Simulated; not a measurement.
# Atomic motion in the optical modes of Mg₂Ge

Mg₂Ge, cubic, space group Fm3̄m (No. 225). The arrows show how the atoms move in two of the vibrations at the zone centre; half a period later all arrows turn round. Modes computed with LDA by linear response (a plane-wave cutoff of 420 eV and 12 × 12 × 12 k-points), at the computed lattice constants.

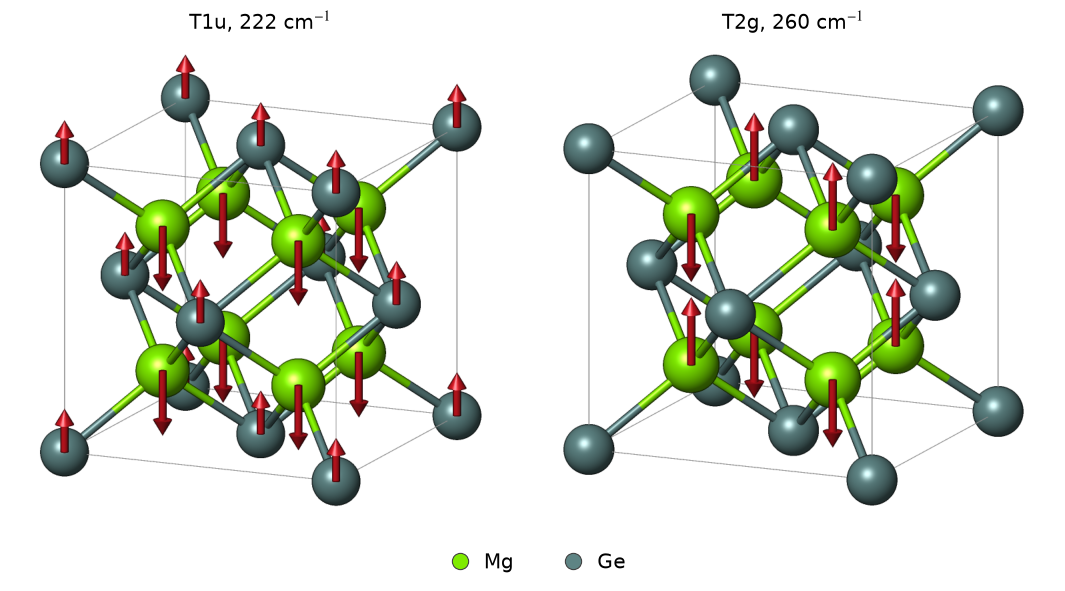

The T1u mode at 222 cm⁻¹ is threefold, so the motion can also point elsewhere; in it Mg has 60 % of the kinetic energy. The T2g mode at 260 cm⁻¹ is threefold, so the motion can also point elsewhere; in it the Ge atom stays at rest and the Mg atoms move.

Measured cost: 12 s on 4 threads of AMD EPYC 7B13 (Zen 3), shared host (DFPT phonons, LDA, Mg2Ge, 3 atoms, k-mesh 12×12×12, cutoff 420 eV).
